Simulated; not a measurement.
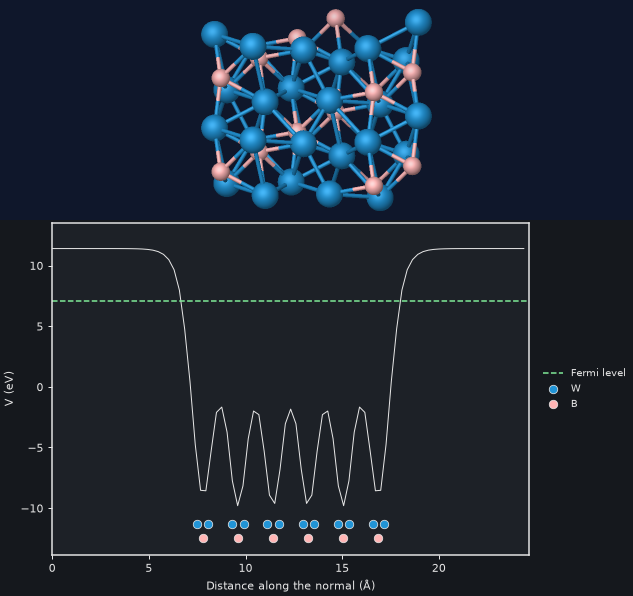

Plane-averaged electrostatic potential energy of an electron across the slab; circles at the bottom mark the heights of the atoms. The structure is drawn too.

System: a (101) slab cut from BW2 (I4/mcm), unrelaxed, ended by W planes, 18 atoms in the cell.

```
W B
1.0
     4.61573    0.00000    0.00000
     1.24292    4.44523    0.00000
     0.00000    0.00000   24.66739
W B
12 6
Direct
  0.55592 0.21566 0.30405
  0.14788 0.80763 0.32758
  0.00351 0.34377 0.37772
  0.59547 0.93573 0.40126
  0.13162 0.79136 0.45139
  0.72358 0.38332 0.47493
  0.57921 0.91946 0.52507
  0.17117 0.51143 0.54861
  0.70731 0.36706 0.59874
  0.29928 0.95902 0.62228
  0.15490 0.49516 0.67242
  0.74687 0.08712 0.69595
  0.68177 0.68177 0.31581
  0.46962 0.46962 0.38949
  0.25747 0.25747 0.46316
  0.04532 0.04532 0.53684
  0.83317 0.83317 0.61051
  0.62101 0.62101 0.68419
```

Level of theory: DFT PBE, scalar-relativistic, plane waves, PAW, no spin polarisation, 8×8×1 k mesh, 420 eV cutoff.

Read off the work function of each face.

Answer. The work function is 4.32 eV, the same on both faces. The two vacuum levels agree, so the slab has no net dipole along its normal.

How thick are slab and vacuum?

Answer. The outermost atoms are 9.7 Å apart, which leaves 15.0 Å of vacuum in a cell 24.7 Å high.

The atoms aren't at rest in this cell (largest force 2.5 eV/Å), so the relaxed material can differ. Spin-orbit coupling is left out, which matters for W.

Timing: the PBE single point behind this (18 atoms in its input) took 1.7 min on 4 threads of Arm Neoverse V1, with a peak memory of 2.2 GiB. Launch command: `dft run input.yaml --threads 4 --pin off --max-ram 10240MiB --backend cpu --events-out ev --progress --plain --runs-dir out`. The host was shared, so the time is rough. The program was a development build.
